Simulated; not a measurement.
# Dielectric function of KBr

KBr in the cubic space group Fm3̄m, a = 6.600 Å. The run used PBE, for independent particles, on a mesh of 12 × 12 × 12 k-points, with Gaussian lines of 0.25 eV full width.

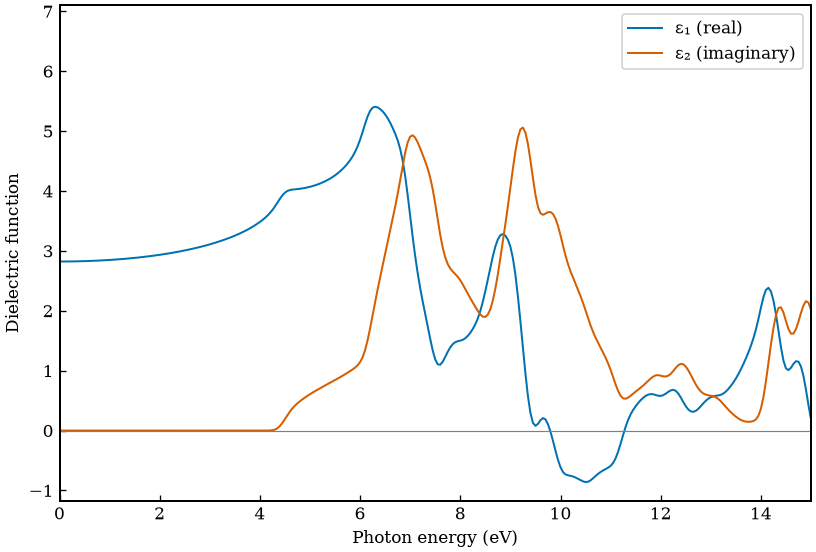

**What refractive index does the plot give for light well below the gap?** √2.82 = 1.68.

**At which photon energy is ε₂ largest?** At 9.2 eV, though the peak at 7.0 eV comes close.

No excitons are included, and in a crystal with so wide a gap they dominate the measured onset. Local fields are left out too. The gap of PBE is as a rule too small: direct transitions that show just above it here may need more energy in the real crystal.

Unless a measurement is named, the values are calculated.

Measured cost: 4.2 s on 4 threads of Intel Xeon 6975P-C (Granite Rapids), shared host (SCF and optical response, PBE, KBr, 2 atoms, k-mesh 6×6×6, cutoff 420 eV, dense mesh 12×12×12).
